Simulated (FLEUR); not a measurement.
# HoHg: which magnetic order is lowest, part 2 of 3

Aim: find out whether HoHg carries moments, and which collinear order costs least.

FLEUR MaX-R8.1; PBE with U = 6 eV on Ho f; all-electron FLAPW, Dirac cores, scalar-relativistic bands.

So far, largest spin moment in the muffin-tin sphere (μB): step 2 (run 1 (ferro +)) 4.23.

## (3) Start 2: antiferro q=(1/2,1/2,1/2) +-

An opposed order shows whether neighbours prefer unlike signs.

This order needs a doubled cell of 4 atoms. The mesh is halved along the doubled vector, so that both cells sample the same points. The k list default-1 (kpts.xml, not shown) is a Γ-centred 3×6×6 mesh.

inp.xml reads:

```
<?xml version="1.0" encoding="UTF-8" standalone="no"?>
<fleurInput fleurInputVersion="0.39">
   <comment>
      HoHg
   </comment>
   <calculationSetup>
      <cutoffs Kmax="3.6" Gmax="10.8" GmaxXC="10.8" numbands="0"/>
      <scfLoop itmax="130" minDistance="0.0001" maxIterBroyd="15" imix="Anderson" alpha="0.05" precondParam="0.0" spinf="2.0" sdNocoIR="T"/>
      <coreElectrons ctail="T" frcor="F" kcrel="0" coretail_lmax="0"/>
      <xcFunctional name="pbe" relativisticCorrections="F"/>
      <magnetism jspins="2"/>
      <soc l_soc="F" theta="0.0" phi="0.0" spav="F"/>
      <expertModes spex="0" secvar="F"/>
      <geometryOptimization l_f="F" forcealpha="1.0" forcemix="BFGS" epsdisp="0.00001" epsforce="0.00001"/>
      <ldaU l_linMix="F" mixParam="0.05" spinf="1.0"/>
   </calculationSetup>
   <cell>
      <bzIntegration valenceElectrons="78.0" mode="hist" fermiSmearingEnergy="0.00293995">
         <kPointListSelection listName="default-1"/>
         <xi:include xmlns:xi="http://www.w3.org/2001/XInclude" href="kpts.xml"> </xi:include>
      </bzIntegration>
      <xi:include xmlns:xi="http://www.w3.org/2001/XInclude" href="sym.xml"> </xi:include>
      <bulkLattice scale="1.0">
         <bravaisMatrix>
            <row-1>   13.7798829005831980     0.0000000000000000     0.0000000000000000</row-1>
            <row-2>    6.8899414502915990     6.8899414502915990     0.0000000000000000</row-2>
            <row-3>    6.8899414502915990     0.0000000000000000     6.8899414502915990</row-3>
         </bravaisMatrix>
      </bulkLattice>
   </cell>
   <atomSpecies>
      <species name="Holmium (H4.001" element="Ho" atomicNumber="67">
         <mtSphere radius="2.8" gridPoints="925" logIncrement="0.014"/>
         <atomicCutoffs lmax="10" lnonsphr="8"/>
         <electronConfig flipSpins="F">
            <coreConfig>(1s1/2) (2s1/2) (2p1/2) (2p3/2) (3s1/2) (3p1/2) (3p3/2) (4s1/2) (3d3/2) (3d5/2) (4p1/2) (4p3/2) (4d3/2) (4d5/2)</coreConfig>
            <valenceConfig>(5s1/2) (5p1/2) (5p3/2) (6s1/2) (4f5/2) (4f7/2)</valenceConfig>
            <stateOccupation state="(4f5/2)" spinUp="3.0" spinDown="1.7142857142857"/>
            <stateOccupation state="(4f7/2)" spinUp="4.0" spinDown="2.2857142857143"/>
         </electronConfig>
         <energyParameters s="6" p="6" d="5" f="4"/>
         <ldaU l="3" U="6.0" J="0.0" l_amf="F"/>
         <lo type="SCLO" l="0" n="5" eDeriv="0"/>
         <lo type="SCLO" l="1" n="5" eDeriv="0"/>
      </species>
      <species name="Holmium (H-4.001" element="Ho" atomicNumber="67">
         <mtSphere radius="2.8" gridPoints="925" logIncrement="0.014"/>
         <atomicCutoffs lmax="10" lnonsphr="8"/>
         <electronConfig flipSpins="F">
            <coreConfig>(1s1/2) (2s1/2) (2p1/2) (2p3/2) (3s1/2) (3p1/2) (3p3/2) (4s1/2) (3d3/2) (3d5/2) (4p1/2) (4p3/2) (4d3/2) (4d5/2)</coreConfig>
            <valenceConfig>(5s1/2) (5p1/2) (5p3/2) (6s1/2) (4f5/2) (4f7/2)</valenceConfig>
            <stateOccupation state="(4f5/2)" spinUp="1.7142857142857" spinDown="3.0"/>
            <stateOccupation state="(4f7/2)" spinUp="2.2857142857143" spinDown="4.0"/>
         </electronConfig>
         <energyParameters s="6" p="6" d="5" f="4"/>
         <ldaU l="3" U="6.0" J="0.0" l_amf="F"/>
         <lo type="SCLO" l="0" n="5" eDeriv="0"/>
         <lo type="SCLO" l="1" n="5" eDeriv="0"/>
      </species>
      <species name="Mercury (Hg)" element="Hg" atomicNumber="80">
         <mtSphere radius="2.8" gridPoints="925" logIncrement="0.015"/>
         <atomicCutoffs lmax="10" lnonsphr="8"/>
         <electronConfig flipSpins="F">
            <coreConfig>(1s1/2) (2s1/2) (2p1/2) (2p3/2) (3s1/2) (3p1/2) (3p3/2) (4s1/2) (3d3/2) (3d5/2) (4p1/2) (4p3/2) (5s1/2) (4d3/2) (4d5/2) (4f5/2) (4f7/2)</coreConfig>
            <valenceConfig>(5p1/2) (5p3/2) (6s1/2) (5d3/2) (5d5/2)</valenceConfig>
         </electronConfig>
         <energyParameters s="6" p="6" d="5" f="5"/>
         <lo type="SCLO" l="1" n="5" eDeriv="0"/>
      </species>
   </atomSpecies>
   <atomGroups>
      <atomGroup species="Holmium (H4.001">
         <relPos label="                   1">1.000/2.000 1.000/2.000 1.000/2.000</relPos>
         <force calculate="T" relaxXYZ="TTT"/>
      </atomGroup>
      <atomGroup species="Holmium (H-4.001">
         <relPos label="                   2">.0000000000 1.000/2.000 1.000/2.000</relPos>
         <force calculate="T" relaxXYZ="TTT"/>
      </atomGroup>
      <atomGroup species="Mercury (Hg)">
         <relPos label="                   3">-1.000/4.000 .0000000000 .0000000000</relPos>
         <relPos label="                   4">1.000/4.000 .0000000000 .0000000000</relPos>
         <force calculate="T" relaxXYZ="TTT"/>
      </atomGroup>
   </atomGroups>
   <output dos="F" band="F" slice="F">
      <bandDOS minEnergy="-.5*Htr" maxEnergy="0.5*Htr" sigma="0.015" storeEVData="T"/>
      <plotting iplot="0" polar="F">
         <plot TwoD="T" vec1="  1.0  0.0  0.0" vec2="  0.0  1.0  0.0" vec3="  0.0  0.0  1.0" zero="  0.0  0.0  0.0" file="plot"/>
      </plotting>
      <moessbauerParams electricFieldGradient="F" isomerShift="F" coreHyperfine="F" valenceHyperfine="F"/>
   </output>
</fleurInput>
```

crystal.txt reads:

```
HoHg
&input film=F cartesian=F /
7.29200000000  0.00000000000  0.00000000000
3.64600000000  3.64600000000  0.00000000000
3.64600000000  0.00000000000  3.64600000000
1.8897261246
1.0 1.0 1.0

4
67 0.75000000000  0.50000000000  0.50000000000 : 4.001
67 0.25000000000  0.50000000000  0.50000000000 : -4.001
80 0.00000000000  0.00000000000  0.00000000000
80 0.50000000000  0.00000000000  0.00000000000

&kpt div1=3 div2=6 div3=6 gamma=T /
```

Command:

```bash
OMP_NUM_THREADS=1 inpgen -f crystal.txt > inpgen.log  # inp.xml is then edited as shown
OMP_NUM_THREADS=1 mpirun -n 4 fleur_MPI > fleur.log
```

The program printed:

```text
[banner, memory and clock lines left out]
Welcome to FLEUR        (www.flapw.de)
      MaX-Release 8.1          (www.max-centre.eu)

 ========== k-point set info ==========
 Selected k-point list: default-1
 k-point list type: mesh
 3 x 6 x 6
 Number of k points: 20

 ------------Calculation Setup---------------------------
 Number of PE/node        :            4
 Number of OMP-threads    :            1
 k-points in parallel     :            4
 pe's per k-point         :            1
 No of k-point loops      :            5
 Eigenvalue solver        :       lapack
 Number of basis functions:          555
 Approximate size of matrices (H+S) per k-point:         0.005 GB
 Iteration:     1   Distance:      50.57365445 me/bohr^3
 Iteration:     2   Distance:      46.98391347 me/bohr^3
 Iteration:     3   Distance:      31.72160149 me/bohr^3
 Iteration:     4   Distance:      36.31983612 me/bohr^3
 Iteration:     5   Distance:      33.98122716 me/bohr^3
 Iteration:     6   Distance:       6.38035532 me/bohr^3
 Iteration:     7   Distance:       7.44775162 me/bohr^3
 Iteration:     8   Distance:       5.41753304 me/bohr^3
 Iteration:     9   Distance:       4.67168719 me/bohr^3
 Iteration:    10   Distance:       3.02811836 me/bohr^3
 Iteration:    11   Distance:       2.91443445 me/bohr^3
 Iteration:    12   Distance:       1.82513543 me/bohr^3
 Iteration:    13   Distance:       1.67662022 me/bohr^3
 Iteration:    14   Distance:       1.02117701 me/bohr^3
 Iteration:    15   Distance:       0.78582287 me/bohr^3
 Iteration:    16   Distance:       0.74587067 me/bohr^3
 Iteration:    17   Distance:       0.51291476 me/bohr^3
 Iteration:    18   Distance:       0.55211293 me/bohr^3
 Iteration:    19   Distance:       0.61003076 me/bohr^3
 Iteration:    20   Distance:       0.27208775 me/bohr^3
 Iteration:    21   Distance:       0.14638979 me/bohr^3
 Iteration:    22   Distance:       0.01483825 me/bohr^3
 Iteration:    23   Distance:       0.00273643 me/bohr^3
 Iteration:    24   Distance:       0.00414221 me/bohr^3
 Iteration:    25   Distance:       0.00195511 me/bohr^3
 Iteration:    26   Distance:       0.00011988 me/bohr^3
 Iteration:    27   Distance:       0.00053865 me/bohr^3
 Iteration:    28   Distance:       0.00001214 me/bohr^3

 ********************************************************************
 Run finished successfully
 Stop message:
   all done
 ********************************************************************

--- out.xml (last complete iteration) ---
<iteration numberForCurrentRun="   28" overallNumber="   28">
         [... left out ...]
         <bandgap value="0.0751276659" units="eV"/>
         <sumValenceSingleParticleEnergies value="-26.2550095792" units="Htr"/>
         <FermiEnergy value="0.4213876765" units="Htr"/>
         <valenceDensity>
            <mtCharges spin="1">
               <mtCharge atomType="1" total="11.5798650" s="1.1220785" p="3.0305981" d="0.4392007" f="6.9850941"/>
               <mtCharge atomType="2" total="7.5051662" s="1.1108519" p="3.0209930" d="0.3565056" f="3.0139580"/>
               <mtCharge atomType="3" total="8.5894605" s="0.5175722" p="3.3376137" d="4.7266253" f="0.0056564"/>
            </mtCharges>
            <mtCharges spin="2">
               <mtCharge atomType="1" total="7.5051662" s="1.1108519" p="3.0209930" d="0.3565056" f="3.0139580"/>
               <mtCharge atomType="2" total="11.5798650" s="1.1220785" p="3.0305981" d="0.4392006" f="6.9850941"/>
               <mtCharge atomType="3" total="8.5894605" s="0.5175722" p="3.3376137" d="4.7266253" f="0.0056564"/>
            </mtCharges>
            <spinDependentCharge spin="1" total="39.0000000" interstitial="2.7360477" mtSpheres="36.2639523"/>
            <spinDependentCharge spin="2" total="39.0000000" interstitial="2.7360477" mtSpheres="36.2639523"/>
            <totalCharge value="78.0000000000"/>
         </valenceDensity>
         [... left out ...]
         <magneticMomentsInMTSpheres units="muBohr">
            <globalMagMoment atomType="1" vec="0.00000   0.00000   4.07470"/>
            <localMagMoment atomType="1" vec="0.00000   0.00000   4.07470"/>
            <globalMagMoment atomType="2" vec="0.00000   0.00000  -4.07470"/>
            <localMagMoment atomType="2" vec="0.00000   0.00000  -4.07470"/>
            <globalMagMoment atomType="3" vec="0.00000   0.00000   0.00000"/>
            <localMagMoment atomType="3" vec="0.00000   0.00000   0.00000"/>
         </magneticMomentsInMTSpheres>
         [... left out ...]
         <totalEnergy value="   -64580.6766143464" units="Htr">
            <sumOfEigenvalues value="   -39707.9892957873">
               <coreElectrons value="-39681.7342862082"/>
               <valenceElectrons value="-26.2550095792"/>
            </sumOfEigenvalues>
            <densityCoulombPotentialIntegral value="-111188.2962240261"/>
            <densityEffectivePotentialIntegral value="-112877.3139780616"/>
            <chargeDenXCDenIntegral value="-1291.0774585220"/>
            <FockExchangeEnergyValence value="0.0000000000"/>
            <FockExchangeEnergyCore value="0.0000000000"/>
         [... left out ...]
            <dftUCorrection value="-2.1941733649"/>
            <tkbTimesEntropy value="0.0036137630"/>
            <freeEnergy value="-64580.6802281094"/>
            <extrapolationTo0K value="-64580.6784212279"/>
         </totalEnergy>
         [... left out ...]
         <ldaUDensityMatrixConvergence>
            <distance spin="1" distance="0.000001"/>
            <distance spin="2" distance="0.000001"/>
         </ldaUDensityMatrixConvergence>
         <densityConvergence units="me/bohr^3">
            <chargeDensity spin="1" distance="0.0000075127"/>
            <chargeDensity spin="2" distance="0.0000075100"/>
            <overallChargeDensity distance="0.0000121403"/>
            <spinDensity distance="0.0000088484"/>
         </densityConvergence>
      </iteration>
```

Wall time 65 s (4 MPI ranks of Arm Neoverse V2, shared host); peak memory 0.35 GiB.

Spin moment in the muffin-tin sphere by atom:

```
atom  spin moment in the muffin-tin sphere (μB)
 Ho1                                       4.07
 Ho2                                      -4.07
 Hg3                                       0.00
 Hg4                                       0.00
```

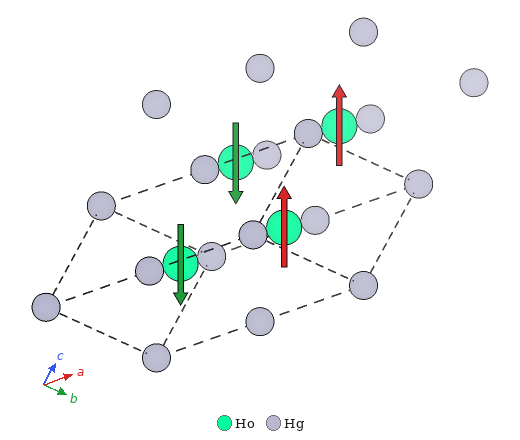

Spin moment in the muffin-tin sphere as arrows, the longest 4.07 μB. Up and down stand for the sign. Arrows give size and sign along the axis of quantisation, drawn up and down the page. The two directions have two colours. 1×1×2 cells are drawn. Some periodic images of atoms are drawn too.

This step gave:

- free energy: -1757329.8337 eV
- program's band gap on this mesh (in a metal only a level spacing): 0.07513 eV
- magnetization: 0 μB
- final state: antiferromagnetic

It lies 33.8 meV a seeded atom over the first start, and its largest moment is 4.07 μB against 4.23 μB.

## (4) Start 3: antiferro q=(0,1/2,1/2) +-

An opposed order shows whether neighbours prefer unlike signs.

This order needs a doubled cell of 4 atoms. The mesh is halved along the doubled vector, so that both cells sample the same points. The k list default-1 (kpts.xml, not shown) is a Γ-centred 6×3×6 mesh.

Changes to inp.xml since step 3:

```diff
@@ -24,5 +24,5 @@
          <bravaisMatrix>
-            <row-1>   13.7798829005831980     0.0000000000000000     0.0000000000000000</row-1>
-            <row-2>    6.8899414502915990     6.8899414502915990     0.0000000000000000</row-2>
-            <row-3>    6.8899414502915990     0.0000000000000000     6.8899414502915990</row-3>
+            <row-1>    6.8899414502915990     0.0000000000000000     0.0000000000000000</row-1>
+            <row-2>    0.0000000000000000    13.7798829005831980     0.0000000000000000</row-2>
+            <row-3>    0.0000000000000000     6.8899414502915990     6.8899414502915990</row-3>
          </bravaisMatrix>
@@ -72,3 +72,3 @@
       <atomGroup species="Holmium (H4.001">
-         <relPos label="                   1">1.000/2.000 1.000/2.000 1.000/2.000</relPos>
+         <relPos label="                   1">1.000/2.000 .0000000000 1.000/2.000</relPos>
          <force calculate="T" relaxXYZ="TTT"/>
@@ -76,3 +76,3 @@
       <atomGroup species="Holmium (H-4.001">
-         <relPos label="                   2">.0000000000 1.000/2.000 1.000/2.000</relPos>
+         <relPos label="                   2">1.000/2.000 1.000/2.000 1.000/2.000</relPos>
          <force calculate="T" relaxXYZ="TTT"/>
@@ -80,4 +80,4 @@
       <atomGroup species="Mercury (Hg)">
-         <relPos label="                   3">-1.000/4.000 .0000000000 .0000000000</relPos>
-         <relPos label="                   4">1.000/4.000 .0000000000 .0000000000</relPos>
+         <relPos label="                   3">.0000000000 .0000000000 .0000000000</relPos>
+         <relPos label="                   4">.0000000000 1.000/2.000 .0000000000</relPos>
          <force calculate="T" relaxXYZ="TTT"/>
```

crystal.txt reads:

```
HoHg
&input film=F cartesian=F /
3.64600000000  0.00000000000  0.00000000000
0.00000000000  7.29200000000  0.00000000000
0.00000000000  3.64600000000  3.64600000000
1.8897261246
1.0 1.0 1.0

4
67 0.50000000000  0.00000000000  0.50000000000 : 4.001
67 0.50000000000  0.50000000000  0.50000000000 : -4.001
80 0.00000000000  0.00000000000  0.00000000000
80 0.00000000000  0.50000000000  0.00000000000

&kpt div1=6 div2=3 div3=6 gamma=T /
```

The program printed:

```text
[banner, memory and clock lines left out]
Welcome to FLEUR        (www.flapw.de)
      MaX-Release 8.1          (www.max-centre.eu)

 ========== k-point set info ==========
 Selected k-point list: default-1
 k-point list type: mesh
 6 x 3 x 6
 Number of k points: 32

 [... set-up left out ...]
 Iteration:     1   Distance:      50.57908858 me/bohr^3
 Iteration:     2   Distance:      46.99096816 me/bohr^3
 Iteration:     3   Distance:      31.76588842 me/bohr^3
 Iteration:     4   Distance:      36.39989336 me/bohr^3
 Iteration:     5   Distance:      33.95082854 me/bohr^3
[...]
[... left out ...]
            <freeEnergy value="-64580.6806764349"/>
            <extrapolationTo0K value="-64580.6789036115"/>
         </totalEnergy>
         [... left out ...]
         <ldaUDensityMatrixConvergence>
            <distance spin="1" distance="0.000005"/>
            <distance spin="2" distance="0.000005"/>
         </ldaUDensityMatrixConvergence>
         <densityConvergence units="me/bohr^3">
            <chargeDensity spin="1" distance="0.0000347858"/>
            <chargeDensity spin="2" distance="0.0000367659"/>
            <overallChargeDensity distance="0.0000472851"/>
            <spinDensity distance="0.0000537372"/>
         </densityConvergence>
      </iteration>
```

It took 1.9 min on 4 MPI ranks; peak memory 0.43 GiB; 7.6 min of CPU time.

Spin moment in the muffin-tin sphere by atom:

```
atom  spin moment in the muffin-tin sphere (μB)
 Ho1                                       4.12
 Ho2                                      -4.12
 Hg3                                       0.00
 Hg4                                       0.00
```

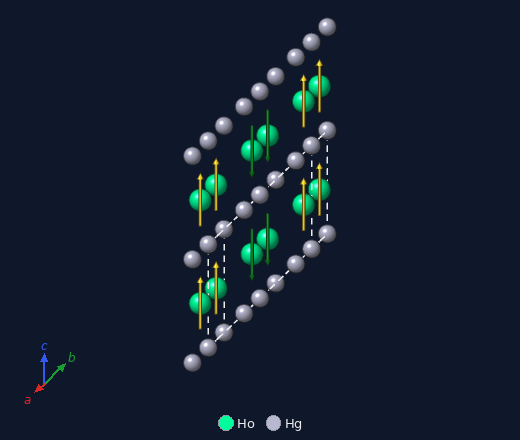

Spin moment in the muffin-tin sphere as arrows, the longest 4.12 μB. Up and down stand for the sign. Arrows give size and sign along the axis of quantisation, drawn up and down the page. The two directions have two colours. 2×1×2 cells are drawn. Some periodic images of atoms are drawn too.

Read from the output:

```
free energy                                                       : -1757329.8459 eV
program's band gap on this mesh (in a metal only a level spacing) : 0.02080 eV
magnetization                                                     : 0 μB
final state                                                       : antiferromagnetic
```

It lies 27.7 meV a seeded atom over the first start, and its largest moment is 4.12 μB against 4.23 μB.

## (5) Ranking

Free energies are divided by the number of seeded atoms, so that cells of unlike size compare. Wavevectors q in the names are fractions of the primitive cell's reciprocal vectors.

Orders:

```
                       start        final state  typed order kept  energy over the lowest (meV a seeded atom)  largest sphere moment (μB)  net moment (μB a primitive cell)  mesh matched  CPU time (s)
                     ferro +      ferromagnetic               yes                                           0                       4.225                             4.428           yes          72.7
antiferro q=(1/2,1/2,1/2) +-  antiferromagnetic               yes                                       33.79                       4.075                                 0           yes         257.7
  antiferro q=(0,1/2,1/2) +-  antiferromagnetic               yes                                       27.69                       4.122                                 0           yes         455.8
```

[end of part 2 of 3]

[Logs and program files are shortened in this print: banners, set-up blocks, solver, clock and traceback lines can be left out without a mark of their own.]

[Logs are printed without paths, hosts, clocks, repeated set-up lines and the standing remarks that a program may print on its own settings, such as how far it seeks lower states.]

[Hosts, paths, dates, database ids (printed as entryN), source tags and the programs' standing remarks are cut or masked in the printed files.]

[Where a cell is said to come from a database of computed structures, the database is the Materials Project.]
